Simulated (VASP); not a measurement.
# Density of states of SrVO₃, spin by spin

SrVO₃ (space group Pm3̄m, No. 221), with a = 3.847 Å. A PBEsol+U calculation with U = 3 eV on V d in VASP (9 × 9 × 9 k-points). The cell was relaxed with PBEsol+U. Zero is the Fermi level. The minority spin is drawn to the left.

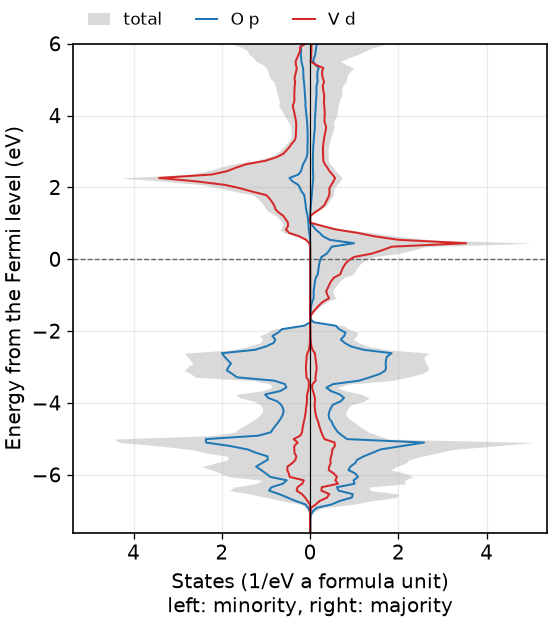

The two spins differ by 1.00 electrons a formula unit: a spin moment of 1.00 μB. Only the majority spin has states at the Fermi level. The minority spin has a gap there, from about −1.8 to 0.4 eV, which makes this computed state a half-metal. The V d states of the majority spin lie lower: their centre is at −0.3 eV, that of the minority spin at 1.3 eV, a splitting by exchange and U together of 1.6 eV. PBEsol tends to exaggerate the moments of weak itinerant magnets. Of the few simple magnetic orders tried, parallel moments have the lowest energy. That alone doesn't make SrVO₃ a ferromagnet, since spirals and orders with longer periods weren't among them. The curves by orbital count only what lies inside spheres round the atoms.

Measured cost: 13 s on 8 MPI ranks of AMD EPYC 9R45 (Zen 5), shared host (VASP, SCF and DOS, PBEsol+U, spin-polarised, SrVO3, 5 atoms, k-mesh 9×9×9, cutoff 520 eV).
